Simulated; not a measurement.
# Relaxation around Te on the O site in BaZrO₃

Te on the O site in BaZrO₃, a crystal with space group Pm3̄m: charge state −1, in a supercell of 40 atoms whose total spin moment was set to 1 μB. The atoms were relaxed with PBE.

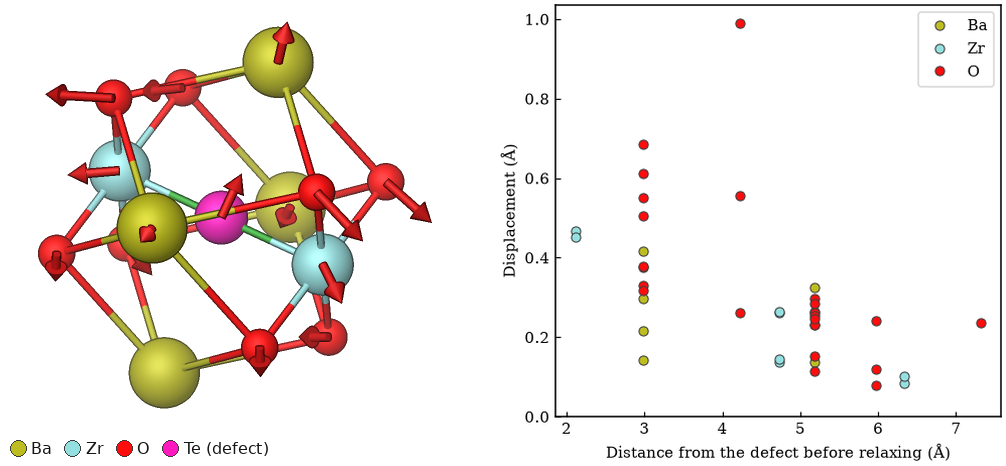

Left: the surroundings of the defect before relaxing, with arrows 2 times as long as the displacements. Right: how far each other atom moves.

The nearest neighbours of the Te atom are two Zr. Their distance from it grows from 2.11 to 2.58 Å on average. Te itself leaves the site's centre by 0.43 Å. The largest displacement of another atom is 0.99 Å; beyond 4.2 Å, half the shortest distance between a defect and its periodic image, no atom moves by more than 0.33 Å.

The run (relaxation of atoms, PBE, spin-polarised, Ba8Zr8TeO23, 40 atoms, charge -1, k-mesh 1×1×1, cutoff 420 eV) took 63 s on 4 threads of Intel Xeon 6975P-C (Granite Rapids), shared host.
